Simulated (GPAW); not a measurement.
# CaSi2 (R-3m): the Si K absorption edge, part 2 of 3

Aim: the near-edge shape at the Si K edge of CaSi2 (R-3m), and what the core hole does to it.

GPAW 26.7.0; X-ray absorption from dipole matrix elements to empty bands, plane-wave PAW LDA.

So far. Step 2 (Ground state of the crystal): The mesh shows no gap, so the system is treated as a metal and the core electron is put at the Fermi level (neutral cell). Step 3 (Spectrum without a core hole, Si atom 2): Main maxima below 24 eV (height): 2.3 eV (0.91), 6.2 eV (1.38), 7.7 eV (1.40), 14.9 eV (1.04) and 18.1 eV (1.04). A K edge sees empty p states on the absorber.

## 5. Spectrum with XCH, Si atom 2

The holes are 6.9 Å apart. In GPAW the data set carries the hole's charge, so charge=0 means a charged cell and charge=-1 a neutral one. The excited electron is kept in the cell, where it fills the lowest empty states and screens the hole. After the field has converged, empty bands are computed with the density fixed and the dipole matrix elements are summed.

Contents of xas.py:

```python
import numpy as np
from ase import Atoms
from ase.parallel import parprint, paropen
from gpaw import GPAW, PW, FermiDirac, Mixer, MixerDif, setup_paths
from gpaw.test import gen
setup_paths.insert(0, '.')
gen('Si', name='fch1s', xcname='LDA', corehole=(1, 0, 1), write_xml=True)
from gpaw.mpi import world
world.barrier()

atoms = Atoms('Ca4Si8',
    cell=[[0, -4.43204258, -5.27851329],
     [3.83826147, 2.21602129, -5.27851329],
     [3.83826147, -2.21602129, 5.27851329]],
    scaled_positions=[[0, 0, 0],
     [0.5, 0.5, 0],
     [0.5, 0, 0.5],
     [0, 0.5, 0.5],
     [0.80316045, 0.80316045, 0.19683955],
     [0.30316045, 0.30316045, 0.19683955],
     [0.30316045, 0.80316045, 0.69683955],
     [0.80316045, 0.30316045, 0.69683955],
     [0.19683955, 0.19683955, 0.80316045],
     [0.69683955, 0.69683955, 0.80316045],
     [0.69683955, 0.19683955, 0.30316045],
     [0.19683955, 0.69683955, 0.30316045]],
    pbc=True)
atoms.calc = calc = GPAW(legacy_gpaw=True, mode=PW(430), xc='LDA', setups={4: 'fch1s'},
    kpts={'size': (3, 3, 3), 'gamma': True}, occupations=FermiDirac(0.1),
    charge=-1, mixer=Mixer(0.1, 5, 50), maxiter=150,
    convergence={'density': 0.0001}, txt='scf.txt')
energy = atoms.get_potential_energy() + calc.get_reference_energy()
ef = calc.get_fermi_level()
out = dict(energy=energy, fermi=ef, forces=atoms.get_forces().tolist())
parprint(f'all-electron energy {energy:.4f} eV, Fermi level {ef:.4f} eV')
ev = np.array([[calc.get_eigenvalues(k, s) for k in range(len(calc.get_ibz_k_points()))] for s in range(calc.get_number_of_spins())])
out['homo'], out['lumo'], out['counts'] = ev[ev < ef].max(), ev[ev > ef].min(), sorted(set((ev < ef).sum((0, 2)).tolist()))
out['filled'] = (ev[:, 0] < ef).sum(1).tolist()

from ase.units import Ha
from gpaw.xas import dipole_matrix_elements
nb = int(calc.get_number_of_electrons() / 2) + 163
top, nb = nb, nb + 8 + nb // 12
nscf = calc.fixed_density(kpts={'size': (4, 4, 4), 'gamma': True}, nbands=nb,
    convergence={'bands': top, 'eigenstates': 1e-5}, maxiter=60, txt='nscf.txt')
cell = atoms.cell.array
ops = [cell.T @ U.T @ np.linalg.inv(cell.T) for U in nscf.wfs.kd.symmetry.op_scc]
E = np.arange(-6, 34, 0.1)
fwhm = np.interp(E, [4, 25], [0.9, 3.5])
Y, X, zero, highest = 0, 0, 1e9, 1e9
for spin in range(nscf.get_number_of_spins()):
    wfs = nscf.wfs
    A = dipole_matrix_elements(wfs.setups[4])
    eps = np.zeros((wfs.kd.nibzkpts, nb))
    d = np.zeros((3, A.shape[1], wfs.kd.nibzkpts, nb), complex)
    for kpt in wfs.kpt_u:
        if kpt.s == spin and 4 in kpt.P_ani:
            eps[kpt.k] = kpt.eps_n * Ha
            d[:, :, kpt.k] = (kpt.weight * wfs.nspins / 2) ** 0.5 * np.inner(A, kpt.P_ani[4])
    world.sum(eps)
    world.sum(d)
    T = np.einsum('amkn,bmkn->abkn', d, d.conj()).real
    T = sum(np.einsum('ai,ijkn,bj->abkn', R, T, R) for R in ops) / len(ops)
    empty = eps > ef
    zero, highest = min(zero, eps[empty].min()), min(highest, eps[:, top - 1].min())
    lines = [(eps, T, empty)] if spin == 0 else lines + [(eps, T, empty)]
for eps, T, empty in lines:
    f = np.einsum('aakn->akn', T).reshape(3, -1)
    x = eps.ravel() - zero
    w = np.interp(x, E, fwhm) / 2.35482
    g = np.exp(-0.5 * ((E[:, None] - x) / w) ** 2) / (w * (2 * np.pi) ** 0.5)
    Y = Y + (f * empty.ravel()) @ g.T
    X = X + (f * ~empty.ravel()) @ g.T
out.update(E=E.round(2).tolist(), xas=Y.tolist(), xes=X.tolist(), zero=zero, valid=highest - zero, nk=len(eps), nb=nb)
for i in range(0, len(E), 10):
    parprint(f'{E[i]:7.2f}', *(f'{v:10.3e}' for v in Y[:, i]))
import json
with paropen('out.json', 'w') as f:
    json.dump(out, f)
```

Launch:

```sh
$ OMP_NUM_THREADS=1 mpirun -n 4 gpaw python xas.py
```

Numbers of over 12 decimals in the logs are rounded to 6 here.

What it wrote:

```text
Input parameters:
  charge: -1
  convergence: {density: 0.0001}
  kpts: {gamma: True,
         size: (3, 3, 3)}
  maxiter: 150
  mixer: {backend: pulay,
          beta: 0.1,
          method: separate,
          nmaxold: 5,
          weight: 50}
  mode: {ecut: 430.0,
         name: pw}
  occupations: {fixmagmom: False,
                name: fermi-dirac,
                width: 0.1}
  setups: {4: fch1s}

Initialize ...

[... PAW data sets ...]

Reference energy: -134881.765405  # eV

Spin-paired calculation

[... convergence settings ...]
Symmetries present (total): 2
  [... symmetry matrices ...]

27 k-points: 3 x 3 x 3 Monkhorst-Pack grid
10 k-points in the irreducible part of the Brillouin zone
       k-points in crystal coordinates                weights
   0:     0.00000000    0.00000000    0.00000000          1/27
   1:     0.00000000    0.33333333   -0.33333333          2/27
   2:     0.00000000    0.33333333    0.00000000          4/27
   3:     0.00000000    0.33333333    0.33333333          2/27
   4:     0.33333333   -0.33333333    0.33333333          2/27
   5:     0.33333333    0.00000000    0.00000000          2/27
   6:     0.33333333    0.00000000    0.33333333          4/27
   7:     0.33333333    0.33333333   -0.33333333          2/27
   8:     0.33333333    0.33333333    0.00000000          4/27
   9:     0.33333333    0.33333333    0.33333333          4/27

Wave functions: Plane wave expansion
  Cutoff energy: 430.000 eV
  Number of coefficients (min, max): 5421, 5477
  Pulay-stress correction: 0.000000 eV/Ang^3 (de/decut=0.000000)
  Using FFTW library
  Wavefunction extrapolation:
    Improved wavefunction reuse through dual PAW basis

Occupation numbers: Fermi-Dirac:
  width: 0.1000  # eV

Eigensolver
   Davidson(niter=2)

Densities:
  Coarse grid: 35*35*35 grid
  Fine grid: 70*70*70 grid
  Total Charge: 0.000000

Density mixing:
  Method: separate
  Backend: pulay
  Linear mixing parameter: 0.1
  old densities: 5
  Width of damping distribution: 1.1
  Damping of long wavelength oscillations: 50

[... Hamiltonian set-up ...]
Number of atoms: 12
Number of atomic orbitals: 52
Number of bands in calculation: 48
Number of valence electrons: 73
Bands to converge: occupied

... initialized

Initializing position-dependent things.

Density initialized from atomic densities
Creating initial wave functions:
  48 bands from LCAO basis set

                  Si
          Ca       Ca

            Ca

              Si   Si  Si

            Si   Si   Si

              Ca

                  Si

Atomic positions and initial magnetic moments

Positions:
   0 Ca     0.000000    0.000000    0.000000    ( 0.0000,  0.0000,  0.0000)
   1 Ca     1.919131   -1.108011   -5.278513    ( 0.0000,  0.0000,  0.0000)
   2 Ca     1.919131   -3.324032    0.000000    ( 0.0000,  0.0000,  0.0000)
   3 Ca     3.838261    0.000000    0.000000    ( 0.0000,  0.0000,  0.0000)
   4 Si     3.838261   -2.216021   -7.439966    ( 0.0000,  0.0000,  0.0000)
   5 Si     1.919131   -1.108011   -2.161453    ( 0.0000,  0.0000,  0.0000)
   6 Si     5.757392   -1.108011   -2.161453    ( 0.0000,  0.0000,  0.0000)
   7 Si     3.838261   -4.432043   -2.161453    ( 0.0000,  0.0000,  0.0000)
   8 Si     3.838261   -2.216021    2.161453    ( 0.0000,  0.0000,  0.0000)
   9 Si     5.757392   -3.324032   -3.117061    ( 0.0000,  0.0000,  0.0000)
  10 Si     1.919131   -3.324032   -3.117061    ( 0.0000,  0.0000,  0.0000)
  11 Si     3.838261   -0.000000   -3.117061    ( 0.0000,  0.0000,  0.0000)

Unit cell:
           periodic     x           y           z      points  spacing
  1. axis:    yes    0.000000   -4.432043   -5.278513    35     0.1751
  2. axis:    yes    3.838261    2.216021   -5.278513    35     0.1751
  3. axis:    yes    3.838261   -2.216021    5.278513    35     0.1751

  Lengths:   6.892438   6.892438   6.892438
  Angles:  112.319385 112.319385  67.680615

Effective grid spacing dv^(1/3) = 0.1845

iter:   1   -75.601547
iter:   2   -73.656521   -0.66  -0.97
iter:   3   -72.338078   -0.93  -1.07
iter:   4   -72.344730   -1.47  -1.23
iter:   5   -72.372577c  -2.16  -1.46
iter:   6   -72.348759c  -2.99  -2.05
iter:   7   -72.339953c  -3.57  -2.28
iter:   8   -72.340328c  -3.45  -2.47
iter:   9   -72.336589c  -4.19  -2.61
iter:  10   -72.336514c  -5.41  -3.02
iter:  11   -72.336661c  -5.43  -3.13
iter:  12   -72.336494c  -5.91  -3.31
iter:  13   -72.336519c  -6.14  -3.43
iter:  14   -72.336500c  -6.47  -3.63
iter:  15   -72.336485c  -6.89  -3.79
iter:  16   -72.336506c  -7.14  -4.10c
iter:  17   -72.336502c  -7.38  -4.32c
iter:  18   -72.336501c  -8.42c -4.67c

Converged after 18 iterations.

Dipole moment: (-0.000000, -0.000000, 0.404026) |e|*Ang

Energy contributions relative to reference atoms: (reference = -134881.765405)

Kinetic:        +56.788551
Potential:      -42.496523
External:        +0.000000
XC:             -83.960407
Entropy (-ST):   -0.169416
Local:           -2.583414
SIC:             +0.000000
--------------------------
Free energy:    -72.421209
Extrapolated:   -72.336501

Showing only first 2 kpts
 Kpt  Band  Eigenvalues  Occupancy
  0    34      4.39437    1.99999
  0    35      4.39437    1.99999
  0    36      5.24585    1.97172
  0    37      5.54467    1.55682

  1    34      4.40051    1.99999
  1    35      4.59699    1.99996
  1    36      5.87097    0.23703
[...]
Fermi level: 5.67032

No gap
No difference between direct/indirect transitions

Forces in eV/Ang:
  0 Ca    0.00000   -0.00000    0.05761
  1 Ca   -0.00372    0.00215   -0.03339
  2 Ca    0.00372    0.00215   -0.03339
  3 Ca    0.00000   -0.00430   -0.03339
  4 Si    0.00000    0.00000   -0.12388
  5 Si   -0.07635    0.04408    0.08733
  6 Si    0.07635    0.04408    0.08733
  7 Si    0.00000   -0.08817    0.08733
  8 Si    0.00000    0.00000   -0.01209
  9 Si   -0.02835    0.01637   -0.02785
 10 Si    0.02835    0.01637   -0.02785
 11 Si    0.00000   -0.03274   -0.02785
Scalar-relativistic atomic LDA calculation for Si (Silicon, Z=14)
Core hole in 1s state (1s occupation: 1.0)
450 radial gridpoints.
|------------------------------------------------|
|------------------------------------------------|
[... the atom generator's iteration count ...]

Energy contributions:
-------------------------
Kinetic:     +220.780583
XC:           -16.024777
Potential:   -425.439960
-------------------------
Total:       -220.684154

state      eigenvalue         ekin         rmax
-----------------------------------------------
1s^1.0 :   -70.908741    95.421565        0.072
2s^2.0 :    -6.456485    14.802915        0.434
2p^6.0 :    -4.992185    14.606350        0.356
3s^2.0 :    -0.832237     2.282916        1.576
3p^2.0 :    -0.531202     1.774628        1.742
-----------------------------------------------
(units: Bohr and Hartree)

Generating PAW setup
Kinetic energy of the core from tauc = 213.098295270902
Cutoffs:
rc(s)=2.000
rc(p)=2.000
rc(d)=2.000
rc(vbar)=1.800
rc(comp)=2.000
rc(nct)=2.000

Kinetic energy of the core states: 212.665494
Charge: 1.0
Core electrons: 9.0
Valence electrons: 4.0
Pseudo-core charge: 0.076274
Shape function alpha=2.500
Pseudo-electron charge 4.459138
state    eigenvalue         norm
--------------------------------
3s(2) :    -0.832237     1.189334
*s    :     0.167763
3p(2) :    -0.531202     1.002098
*p    :     0.468798
*d    :     0.000000
--------------------------------

Diagonalizing with gridspacing h=0.050

state   all-electron     PAW
-------------------------------
3s:      -0.832237    -0.832487
3p:      -0.531202    -0.531501
*d:                   -0.147046
*f:                   -0.019078
-------------------------------
all-electron energy -134954.1019 eV, Fermi level 5.6703 eV
[...]
31.00  3.250e-06  3.251e-06  3.233e-06
  32.00  3.097e-06  3.100e-06  3.180e-06
  33.00  2.935e-06  2.938e-06  3.108e-06
```

It took 3.3 min on 4 MPI ranks of Arm Neoverse V2, shared host; peak memory 0.47 GiB.

The Si K spectrum, Si atom 2, excited-electron core hole (neutral cell) (energy from the lowest empty level; intensity scaled to a mean of 1 over the first 20 eV; polarised curves are means over the symmetry-equivalent atoms):

| E (eV) | isotropic | ε ⊥ c | ε ∥ c |
| --- | --- | --- | --- |
| -2.0 | 0.00 | 0.00 | 0.00 |
| -0.5 | 0.09 | 0.10 | 0.08 |
| 1.0 | 0.86 | 1.04 | 0.51 |
| 2.5 | 1.10 | 1.39 | 0.52 |
| 4.0 | 1.59 | 1.56 | 1.66 |
| 5.5 | 1.44 | 1.10 | 2.12 |
| 7.0 | 1.22 | 1.17 | 1.31 |
| 8.5 | 0.92 | 0.91 | 0.93 |
| 10.0 | 0.97 | 1.09 | 0.74 |
| 11.5 | 0.79 | 0.91 | 0.55 |
| 13.0 | 0.80 | 0.87 | 0.67 |
| 14.5 | 0.89 | 0.93 | 0.82 |
| 16.0 | 0.85 | 0.88 | 0.79 |
| 17.5 | 0.91 | 1.00 | 0.74 |
| 19.0 | 0.77 | 0.75 | 0.82 |
| 20.5 | 0.76 | 0.67 | 0.95 |
| 22.0 | 0.79 | 0.69 | 0.98 |
| 23.5 | 0.77 | 0.71 | 0.88 |
| 25.0 | 0.79 | 0.79 | 0.80 |
| 26.5 | 0.81 | 0.82 | 0.77 |
| 28.0 | 0.71 | 0.72 | 0.69 |

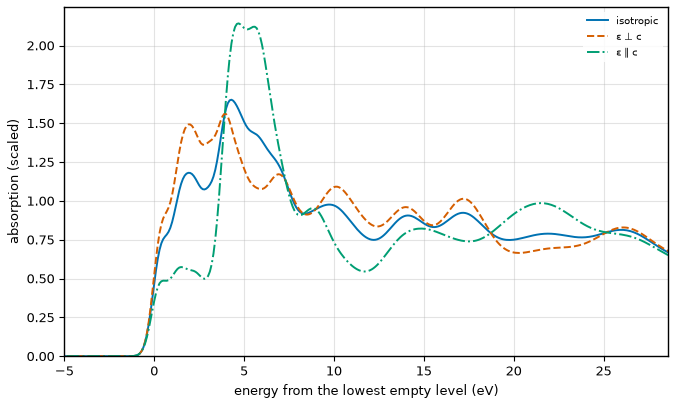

The Si K edge, Si atom 2, excited-electron core hole (neutral cell): main maxima at 1.9, 4.3 and 9.7 eV.

Main maxima below 24 eV (height): 1.9 eV (1.18), 4.3 eV (1.65), 9.7 eV (0.98), 14.1 eV (0.91) and 17.2 eV (0.92). 

The total-energy difference is 1843.12 eV. One term is added: -14.86 eV, since the hole is spin-paired here and a spin-polarised one costs that much less in the free atom (computed apart). The photon energy is then 1828.26 eV. The tabulated edge of the element is 1839 eV. The functional leaves an error in such absolute values: in the free atom LDA prices this hole 7.8 eV below PBE (computed apart), and PBE is itself good to a few eV.

## 6. Spectrum with FCH, Si atom 2

The holes are 6.9 Å apart. In GPAW the data set carries the hole's charge, so charge=0 means a charged cell and charge=-1 a neutral one. The excited electron is left out and a uniform background balances the charge. After the field has converged, empty bands are computed with the density fixed and the dipole matrix elements are summed.

Changed against the first core-hole run: core hole to FCH.

Edit xas.py of step 5 so:

```diff
@@ -29,3 +29,3 @@
     kpts={'size': (3, 3, 3), 'gamma': True}, occupations=FermiDirac(0.1),
-    charge=-1, mixer=Mixer(0.1, 5, 50), maxiter=150,
+    charge=0, mixer=Mixer(0.1, 5, 50), maxiter=150,
     convergence={'density': 0.0001}, txt='scf.txt')
```

What it wrote:

```text
Input parameters:
  convergence: {density: 0.0001}
  kpts: {gamma: True,
         size: (3, 3, 3)}
  maxiter: 150
  mixer: {backend: pulay,
          beta: 0.1,
          method: separate,
          nmaxold: 5,
          weight: 50}
  mode: {ecut: 430.0,
         name: pw}
  occupations: {fixmagmom: False,
                name: fermi-dirac,
                width: 0.1}
  setups: {4: fch1s}

Initialize ...

[...]
*p    :     0.468798
*d    :     0.000000
--------------------------------

Diagonalizing with gridspacing h=0.050

state   all-electron     PAW
-------------------------------
3s:      -0.832237    -0.832487
3p:      -0.531202    -0.531501
*d:                   -0.147046
*f:                   -0.019078
-------------------------------
all-electron energy -134959.7306 eV, Fermi level 5.4945 eV
[...]
32.00  3.121e-06  3.121e-06  3.180e-06
  33.00  2.944e-06  2.946e-06  3.085e-06
[key lines of the parts left out:]
Converged after 16 iterations.
Dipole moment: (0.000000, -0.000000, 0.299661) |e|*Ang
Free energy:    -78.014894
Fermi level: 5.49448
```

Elapsed: 3.1 min, on 4 MPI ranks; peak memory 0.47 GiB.

| E (eV) | first run | this run |
| --- | --- | --- |
| -2.0 | 0.00 | 0.00 |
| -1.0 | 0.00 | 0.00 |
| 0.0 | 0.46 | 0.40 |
| 1.0 | 0.86 | 0.80 |
| 2.0 | 1.18 | 1.19 |
| 3.0 | 1.09 | 1.08 |
| 4.0 | 1.59 | 1.50 |
| 5.0 | 1.51 | 1.58 |
| 6.0 | 1.39 | 1.39 |
| 7.0 | 1.22 | 1.24 |
| 8.0 | 0.94 | 0.98 |
| 9.0 | 0.95 | 0.93 |
| 10.0 | 0.97 | 0.98 |
| 11.0 | 0.86 | 0.89 |
| 12.0 | 0.75 | 0.77 |
| 13.0 | 0.80 | 0.78 |
| 14.0 | 0.90 | 0.89 |
| 15.0 | 0.86 | 0.87 |
| 16.0 | 0.85 | 0.84 |
| 17.0 | 0.92 | 0.91 |
| 18.0 | 0.87 | 0.89 |
| 19.0 | 0.77 | 0.79 |
| 20.0 | 0.75 | 0.75 |
| 21.0 | 0.78 | 0.77 |
| 22.0 | 0.79 | 0.79 |
| 23.0 | 0.77 | 0.78 |
| 24.0 | 0.77 | 0.76 |
| 25.0 | 0.79 | 0.78 |
| 26.0 | 0.81 | 0.81 |
| 27.0 | 0.78 | 0.79 |
| 28.0 | 0.71 | 0.72 |

The scaled spectrum changes by 3 % r.m.s. The highest intensity below 16 eV goes from 4.3 eV (1.65) to 4.5 eV (1.67).

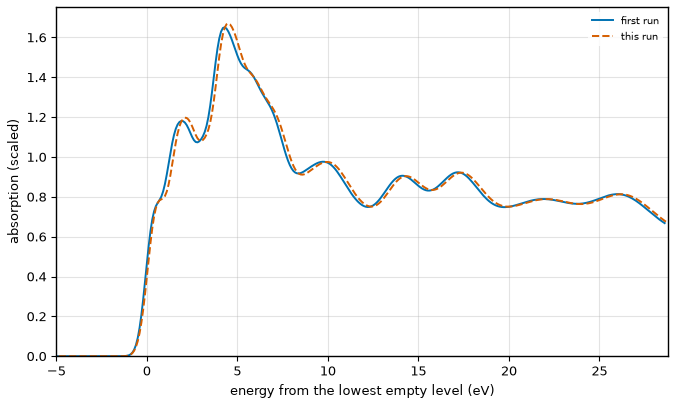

The effect of the change (core hole to FCH).

The photon energy of the zero moves by -0.10 eV.

## 7. Spectrum with HCH, Si atom 2

The holes are 6.9 Å apart. The data set carries half a charge, which charge=0 leaves uncompensated but for the background. Half a hole is Slater's transition state, a compromise that weakens the attraction. After the field has converged, empty bands are computed with the density fixed and the dipole matrix elements are summed.

Changed against the first core-hole run: core hole from full to half.

Edit xas.py of step 6 so:

```diff
@@ -6,3 +6,3 @@
 setup_paths.insert(0, '.')
-gen('Si', name='fch1s', xcname='LDA', corehole=(1, 0, 1), write_xml=True)
+gen('Si', name='hch1s', xcname='LDA', corehole=(1, 0, 0.5), write_xml=True)
 from gpaw.mpi import world
@@ -27,3 +27,3 @@
     pbc=True)
-atoms.calc = calc = GPAW(legacy_gpaw=True, mode=PW(430), xc='LDA', setups={4: 'fch1s'},
+atoms.calc = calc = GPAW(legacy_gpaw=True, mode=PW(430), xc='LDA', setups={4: 'hch1s'},
     kpts={'size': (3, 3, 3), 'gamma': True}, occupations=FermiDirac(0.1),
```

What it wrote:

```text
Input parameters:
  convergence: {density: 0.0001}
  kpts: {gamma: True,
         size: (3, 3, 3)}
  maxiter: 150
  mixer: {backend: pulay,
          beta: 0.1,
          method: separate,
          nmaxold: 5,
          weight: 50}
  mode: {ecut: 430.0,
         name: pw}
  occupations: {fixmagmom: False,
                name: fermi-dirac,
                width: 0.1}
  setups: {4: hch1s}

Initialize ...

[...]
*p    :     0.676016
*d    :     0.000000
--------------------------------

Diagonalizing with gridspacing h=0.050

state   all-electron     PAW
-------------------------------
3s:      -0.600283    -0.600483
3p:      -0.323984    -0.324186
*d:                   -0.034178
*f:                    0.028077
-------------------------------
all-electron energy -135896.1352 eV, Fermi level 5.5468 eV
[...]
32.00  3.390e-06  3.385e-06  3.453e-06
  33.00  3.161e-06  3.147e-06  3.309e-06
[key lines of the parts left out:]
Converged after 18 iterations.
Dipole moment: (-0.000000, -0.000000, 0.128162) |e|*Ang
Free energy:    -68.691464
Fermi level: 5.54680
```

It took 3.1 min on 4 MPI ranks; peak memory 0.47 GiB; 13 min of CPU time.

| E (eV) | first run | this run |
| --- | --- | --- |
| -2.0 | 0.00 | 0.00 |
| -1.0 | 0.00 | 0.00 |
| 0.0 | 0.46 | 0.24 |
| 1.0 | 0.86 | 0.63 |
| 2.0 | 1.18 | 1.05 |
| 3.0 | 1.09 | 0.92 |
| 4.0 | 1.59 | 1.23 |
| 5.0 | 1.51 | 1.48 |
| 6.0 | 1.39 | 1.44 |
| 7.0 | 1.22 | 1.35 |
| 8.0 | 0.94 | 1.17 |
| 9.0 | 0.95 | 0.98 |
| 10.0 | 0.97 | 1.00 |
| 11.0 | 0.86 | 0.98 |
| 12.0 | 0.75 | 0.86 |
| 13.0 | 0.80 | 0.80 |
| 14.0 | 0.90 | 0.93 |
| 15.0 | 0.86 | 0.94 |
| 16.0 | 0.85 | 0.87 |
| 17.0 | 0.92 | 0.93 |
| 18.0 | 0.87 | 0.96 |
| 19.0 | 0.77 | 0.87 |
| 20.0 | 0.75 | 0.80 |
| 21.0 | 0.78 | 0.81 |
| 22.0 | 0.79 | 0.83 |
| 23.0 | 0.77 | 0.82 |
| 24.0 | 0.77 | 0.81 |
| 25.0 | 0.79 | 0.83 |
| 26.0 | 0.81 | 0.87 |
| 27.0 | 0.78 | 0.87 |
| 28.0 | 0.71 | 0.80 |

Against the first run the r.m.s. difference is 13 %. A shift of +0.6 eV leaves 8 %. The highest intensity below 16 eV goes from 4.3 eV (1.65) to 5.0 eV (1.48).

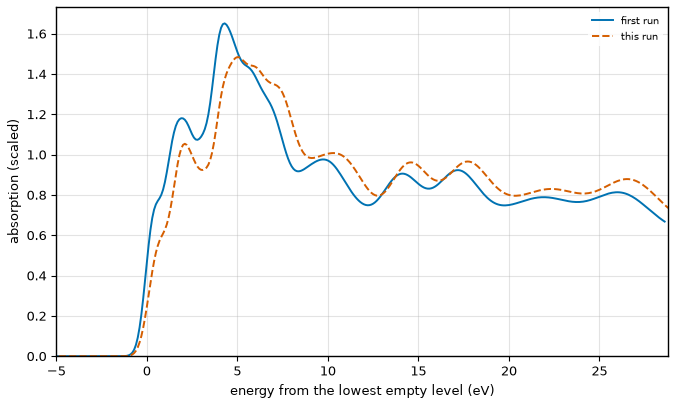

The effect of the change (core hole from full to half).

(Part 2 of 3 ends here.)

[Banner, clock and machine lines of the logs are left out without a mark of their own.]

[Logs are printed without paths, hosts, clocks, repeated set-up lines and the standing remarks that a program may print on its own settings, such as how far it seeks lower states.]

[Hosts, paths, dates, database ids (printed as entryN), source tags and the programs' standing remarks are cut or masked in the printed files.]

[Lists of maxima count a maximum above −3 eV only where it reaches 4 % of the highest in the window and stands out from its surroundings by 2 % of it (1.5 % where it reaches 55 %); shoulders and weaker maxima are passed over, and of the rest the first, up to two pre-edge ones and the few strongest are named.]
